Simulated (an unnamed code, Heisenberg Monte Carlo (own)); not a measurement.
# MnO in P6_3mc, not its usual structure: the spin model worked by hand

Task: from a short table of exchange couplings for MnO in P6_3mc, not its usual structure, derive the molecular field and what follows from it.

Calculated with the unnamed code; PBEsol with U = 4 eV on Mn d; plane-wave spin-polarised DFT, collinear, default PAW files, exchange couplings from one run's states.

In doubt: warnings of the run leave room for a lower electronic state (unnamed code), so energies may not be the lowest and differences between runs may mislead.

## 1. The starting structure

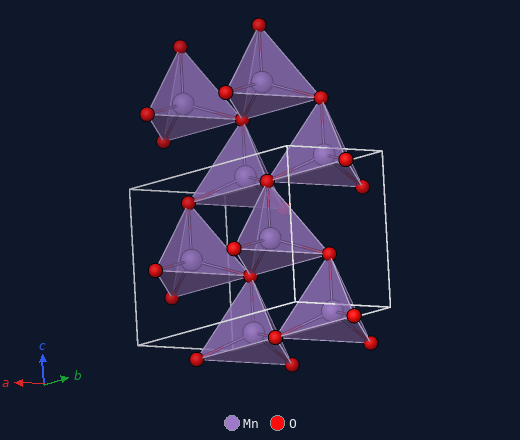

The cell as given, from a free direction (manganese light purple, oxygen red). 1×1×2 cells are drawn. Some periodic images of atoms are drawn too.

Structure file:

```cif
data_structure
_symmetry_space_group_name_H-M 'P6_3mc'
_symmetry_Int_Tables_number 186
_cell_length_a 3.3717
_cell_length_b 3.3717
_cell_length_c 5.3855
_cell_angle_alpha 90.000
_cell_angle_beta 90.000
_cell_angle_gamma 120.000
_cell_volume 53.02
loop_
_atom_site_label
_atom_site_type_symbol
_atom_site_symmetry_multiplicity
_atom_site_Wyckoff_symbol
_atom_site_fract_x
_atom_site_fract_y
_atom_site_fract_z
_atom_site_occupancy
Mn1 Mn 2 b 0.33333 0.66667 0.98904 1
O1 O 2 b 0.33333 0.66667 0.62453 1
```

## 2. The couplings

The input, input.yaml:

```yaml
crystal:
  lattice:
    - [3.3717, 0.0, 0.0]
    - [-3.3717, 5.8399557078, 0.0]
    - [0.0, 0.0, 5.3855]
  atoms:
    - { symbol: Mn, position: [0.3333333333, 0.3333333334, 0.01096], spin: 3.9 }
    - { symbol: Mn, position: [0.3333333333, 0.8333333333, 0.01096], spin: -3.9 }
    - { symbol: Mn, position: [0.6666666667, 0.1666666666, 0.51096], spin: -3.9 }
    - { symbol: Mn, position: [0.6666666667, 0.6666666666, 0.51096], spin: 3.9 }
    - { symbol: O, position: [0.3333333333, 0.3333333334, 0.37547] }
    - { symbol: O, position: [0.3333333333, 0.8333333333, 0.37547] }
    - { symbol: O, position: [0.6666666667, 0.1666666666, 0.87547] }
    - { symbol: O, position: [0.6666666667, 0.6666666666, 0.87547] }
magnetization:
  spin_polarized: true
kpoints:
  mp_grid: { grid: [10, 5, 6] }
  band_path:
    path:
      - [0.0, 0.0, 0.0]
      - [-0.5, 0.5, 0.0]
      - [-0.5, 1.0, 0.0]
      - [0.0, 0.5, 0.0]
      - [0.0, 0.0, 0.0]
      - [0.0, 0.0, -0.5]
      - [-0.5, 0.5, -0.5]
    npoints: 11
hamiltonian:
  xc: pbesol
  hubbard:
    sites: [{ species: Mn, l: d, u_eff: 4.0, starting_ns: occupation_matrices }]
scf:
  occupations: { method: fermi_dirac, width: 0.05 }
  lower_state_search: "off"
output:
  write_bands: true
  eigenstates:
    nscf_kmesh: { grid: [10, 5, 6] }
    top_band: c84
    exchange_couplings: { magnetic: [{ species: Mn }] }
checkpoint:
  read: ground.run
```

Started as:

```bash
$ dft run input.yaml --threads 2 --pin off --max-ram 5120MiB --backend cpu --events-out ev --progress --plain --runs-dir out
```

Numbers of over 12 decimals in the logs are rounded to 6 here.

The log of the run:

```text
[...]
k-point 1 ↑: bands = [... 38 lower, 8.2519, 8.4292, 8.5253, 8.6408, 10.1134, 12.9739, 13.5347, 13.7347, ... 14 higher]
  k-point 2 ↑: bands = [... 38 lower, 8.2755, 8.4586, 8.5737, 8.6374, 10.9700, 12.7852, 13.5012, 13.6315, ... 14 higher]
  k-point 71 ↓: bands = [... 38 lower, 7.5394, 7.5394, 8.2285, 8.2285, 13.2253, 13.2253, 13.4843, 13.4843, ... 14 higher]
Occupation matrices written to <dir>
[key lines of the parts left out:]
SCF converged after 13 iterations
Magnetization: 0.0000 μB (42.0000 up, 42.0000 down)
Free energy (F): -17714.674092 eV
Fermi energy:    9.283706 eV
```

The job ended after 44 min (2 threads of Arm Neoverse V1, shared host; peak memory 2.5 GiB; 88 min of CPU time).

This run about the antiferromagnetic state, at constrained moments, gave the couplings below. The convention is E = −Σ J_ij e_i·e_j over ordered pairs of unit vectors, so every pair counts twice and J > 0 favours parallel moments. The Mn atoms that carry the moments see the same couplings, so one of them stands for all; s is +1 for neighbours whose moment is parallel in this state and −1 for opposed ones.

| distance (Å) | neighbours z | s | J (meV) |
| --- | --- | --- | --- |
| 3.32 | 2 | +1 | -8.89 |
| 3.32 | 4 | -1 | -9.56 |
| 3.37 | 4 | -1 | -8.48 |
| 3.37 | 2 | +1 | -8.54 |

Shells beyond 3.37 Å are left out: from this cut on the running sum stays, over the next shells, within 2.5 % of the sum out to 8.3 Å, so closeness to the program's value is partly built in; the exercise shows the formula.

## 3. The molecular field

Replace the neighbours of one spin by their thermal mean, ⟨e_j⟩ = s_j m ẑ. Since each pair enters the energy twice, the spin feels E = −h e_z with h = 2 J₀ m and J₀ = Σ z s J. A classical unit vector in this field has m = L(h/k_BT), and the Langevin function starts as L(x) ≈ x/3. A solution with m ≠ 0 first appears where 2 J₀/(3 k_BT) = 1.

| distance (Å) | z × s × J | term (meV) | running J₀ (meV) | 2 J₀/3k_B (K) |
| --- | --- | --- | --- | --- |
| 3.32 | 2 × (+1) × (-8.89) | -17.8 | -17.8 | -138 |
| 3.32 | 4 × (-1) × (-9.56) | 38.2 | 20.5 | 158 |
| 3.37 | 4 × (-1) × (-8.48) | 33.9 | 54.4 | 421 |
| 3.37 | 2 × (+1) × (-8.54) | -17.1 | 37.3 | 289 |

With k_B = 0.08617 meV/K: T = 2 × 37.30 / (3 × 0.08617) = 289 K. The program, summing all shells, gives 287 K.

## 4. Energies of other orders

The energy of a collinear order is −Σ z s J a spin, with the signs s of that order. Summed by program over every pair out to 8.3 Å, against the free energies of self-consistent runs at a smearing of 0.05 eV (meV a magnetic atom, above «antiferro q=(0,1/2,0) +−−+»; q in fractions of the reciprocal vectors of the smallest cell):

| typed order | from the couplings | self-consistent | largest moment (μB) |
| --- | --- | --- | --- |
| antiferro q=(0,1/2,1/2) +−+− | 19.5 | 18.7 | 3.89 |
| antiferro +− | 30.9 | 32.6 | 3.90 |
| antiferro q=(0,1/2,0) +−+− | 40.5 | 38.6 | 3.90 |
| antiferro q=(0,0,1/2) +−+− | 88.0 | 89.6 | 3.92 |
| ferro ++ | 142 | 146 | 3.94 |

## 5. What came out

| Item | Value |
| --- | --- |
| J₀ from the table | 37.3 meV |
| mean-field temperature by hand | 289 K |
| mean-field temperature of the program | 287 K |

**Reading.** The table gives J₀ = 37.3 meV and a mean-field temperature of 289 K, 0.61 % from the program's value. Summed by distance, the neighbours at 3.32 Å support the order most, with 20.5 meV. The negative terms, 2 of 4, work against the order and lower J₀ by 34.9 meV together. The couplings miss the energies of the other orders by up to 5 %; leaving out the last 1 Å of pairs moves the sums by up to 0.124 meV. Fluctuations lower the estimate: 112 K by Monte Carlo (own code), smoothed heat-capacity peak and 118 K by its susceptibility peak, against 287 K in mean field.

Caveats: This exercise is set only for crystals whose listed pairs give the program's mean-field value within 4 %, so that agreement is no test of the method. Temperatures are for classical spins of fixed length. The cell is a database entry; whether it is the phase that this substance takes at low temperature was not checked, so the results belong to this structure alone. The program's own search for lower states was off in the run that this rests on.

[Logs and program files are shortened in this print: banners, set-up blocks, solver, clock and traceback lines can be left out without a mark of their own.]

[Logs are printed without paths, hosts, clocks, repeated set-up lines and the standing remarks that a program may print on its own settings, such as how far it seeks lower states.]

[Hosts, paths, dates, database ids (printed as entryN), source tags and the programs' standing remarks are cut or masked in the printed files.]

[Where a cell is said to come from a database of computed structures, the database is the Materials Project.]
